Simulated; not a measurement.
# Bands of TiAl₃ along high-symmetry lines, by element

TiAl₃, tetragonal, space group I4/mmm (No. 139), with a = 3.822 Å and c = 8.561 Å. A PBEsol calculation by the program (a plane-wave cutoff of 420 eV and 14 × 14 × 14 k-points). The size of the dots shows how much of each state lies on each element, as shares of the weight projected on atoms.

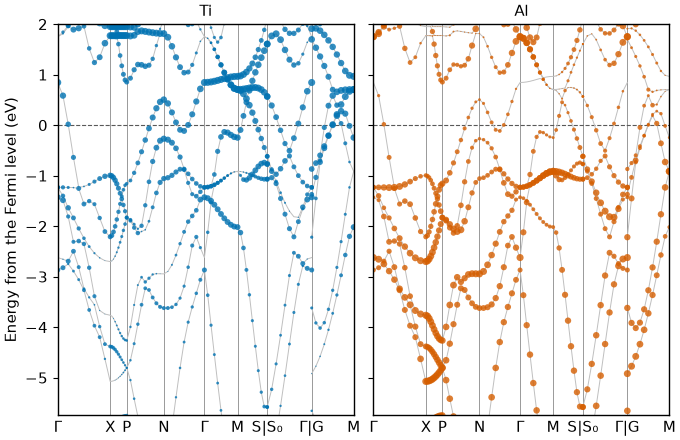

Within 0.3 eV of the Fermi level the states on these lines have 72 % of their weight on Ti and 28 % on Al. Whether TiAl₃ takes this structure at room conditions isn't tested here.

Measured cost: 47 s on 2 threads of Arm Neoverse N1, shared host (SCF, bands and DOS, PBEsol, TiAl3, 4 atoms, k-mesh 14×14×14, cutoff 420 eV, dense mesh 22×22×22).
